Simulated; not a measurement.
Ca₂AlCoO₅. A set of calculations on one system.

Space group P1; not relaxed (largest force 0.4 eV/Å); spin-polarised. It comes out metallic at this level (no Hubbard term), which in such compounds can be an artefact. Net moment 5.3 μB in the 18-atom cell of the calculation; other magnetic orders weren't tried. The cell comes from a database of computed structures, not from a measurement.

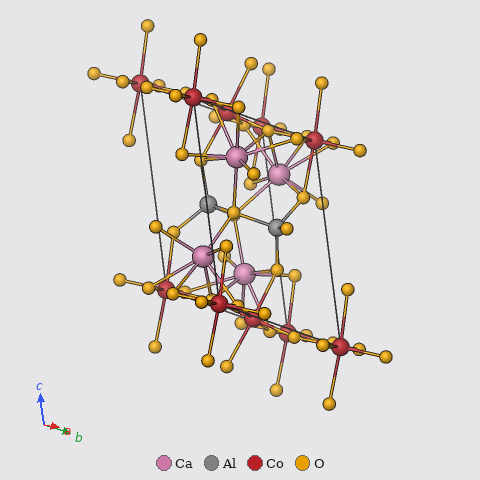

The conventional cell.

```xyz
18
Lattice="5.2726 0.0000 0.0000 -0.0995 5.5738 0.0000 -2.5879 -2.7575 7.3837" Properties=species:S:1:pos:R:3 pbc="T T T"
Ca    2.6787   -0.1652    5.7542
Ca    2.7076   -0.1761    1.6305
Ca   -0.0124    2.9595    1.6198
Ca    0.0017    2.9803    5.7568
Al    2.8199    2.3768    3.6653
Al    0.2080    0.4232    3.7129
Co    2.5750    2.7777    0.0032
Co    5.1666    5.5639    0.0044
O    -0.6735    2.0025    3.6935
O     1.9831    0.7831    3.6828
O    -0.1282   -0.3401    5.2671
O     2.4479    3.1347    2.1136
O     2.4008    3.2198    5.1399
O    -0.1807   -0.4292    2.2340
O     1.3183    1.3874    0.1893
O    -1.3853    1.4860    7.1782
O     1.2720    1.3695    7.1932
O     3.9798    1.3516    0.2041
```

Theory: DFT PBE, scalar-relativistic, plane waves, PAW.

Core electrons are frozen (PAW), so the maps are meaningful between the atoms, not at the nuclei.

## 1. Bonding charge

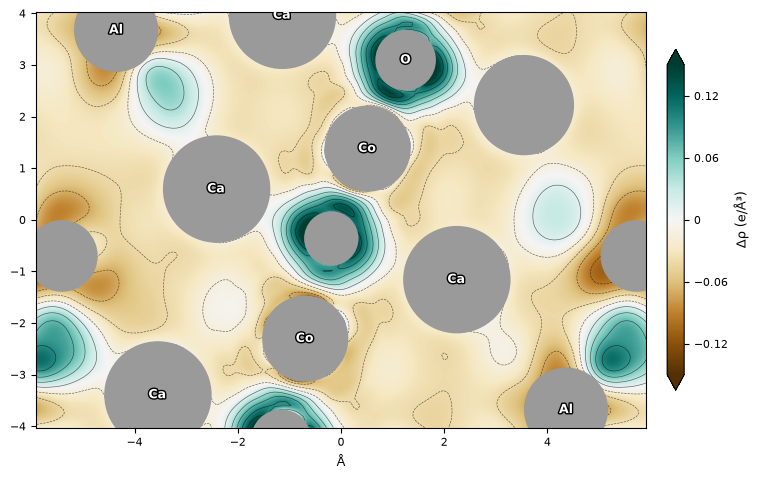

Density of the crystal less the sum of free-atom densities: a map on the (111) plane of the conventional cell, with grey discs over the atomic cores. Cores are masked to 1.0 Å (Ca), 0.8 Å (Al), 0.8 Å (Co) and 0.6 Å (O).

**Describe the bonding charge.**

Al–O (1.75 Å): Δρ is +0.21 e/Å³ at the midpoint (close to a masked core, so read it with care) (this contact isn't in the plane drawn).
Co–O (1.87 Å): Δρ is +0.03 e/Å³ at the midpoint (close to a masked core, so read it with care).
Ca–O (2.28 Å): Δρ is +0.04 e/Å³ at the midpoint (close to a masked core, so read it with care) (this contact isn't in the plane drawn).
Ca–Co (3.04 Å): Δρ is −0.04 e/Å³ at the midpoint.
Over the whole cell, outside the masked cores, the largest gain lies at the edge of the masked core of O, and the largest loss lies at the edge of the masked core of Al.
The rearranged charge, half the integral of |Δρ|, is about 0.26 e an atom.
Bader charges: Ca +1.56, Al +2.50, Co +1.41 and O −1.66 to −1.16 e.

## 2. States by energy

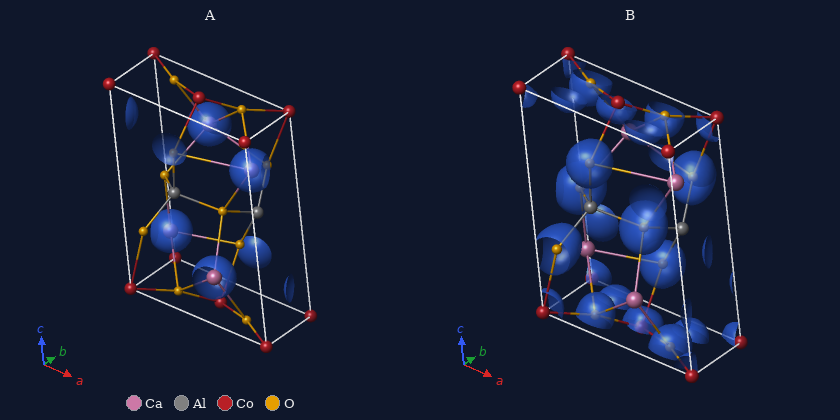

Ca₂AlCoO₅: densities of the states in two energy windows, as isosurfaces (each at a level of its own) in the conventional cell.

**The windows, about the Fermi level, are −21.0 to −20.2 eV and −4.8 to −2.4 eV. Which panel shows which?**

Panel A: −21.0 to −20.2 eV, a separate group of bands (semicore or deep states), mainly Ca 3p (90 %).
Panel B: −4.8 to −2.4 eV, the middle third of the occupied valence band, mainly O 2p (80 %) and Co 3d (15 %).
The characters are Löwdin shares on a minimal set of atomic orbitals.

## 3. Taking out a sublattice

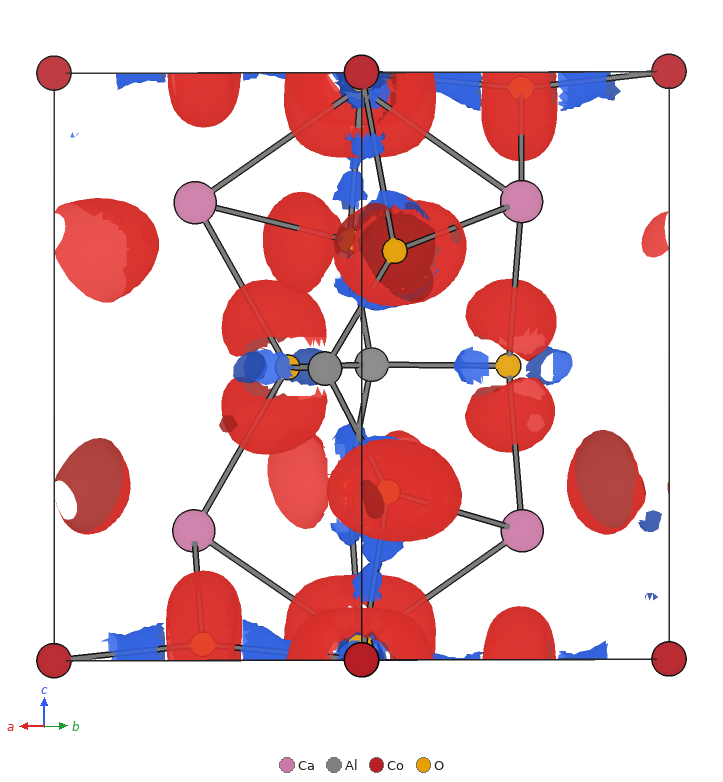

Density of the crystal less the densities of its Ca sublattice and of the rest (Al, Co and O), each computed alone with the atoms in place (the rest with spin, the Ca sublattice without): red surfaces at +0.04 and blue ones at −0.04 e/Å³, in the conventional cell seen along [110] (the regions close to the nuclei are left out). Cores are masked to 1.0 Å (Ca), 0.8 Å (Al), 0.8 Å (Co) and 0.6 Å (O).

**What does the difference density show?**

Over the whole cell, outside the masked cores, the largest gain lies at the edge of the masked core of O, and the largest loss lies at the edge of the masked core of O. About 0.6 e is rearranged for each Ca atom. By Bader's partition Ca carries +1.56 e, so it gives electrons to the rest.

**What is E(crystal) − E(Ca sublattice) − E(rest) for each Ca atom?**

E(crystal) − E(Ca sublattice) − E(rest) is −9.2 eV for each Ca atom (negative: bound). The references are the frozen sublattices, not the elements, so this isn't a formation energy. A moment in a sublattice run without spin would make it less negative.

Run times: 11 min (base cell), 3 min (state densities), 7.6 min (the rest) and 24 s (sublattice Ca), on 4 threads of Arm Neoverse N1, on a shared host.
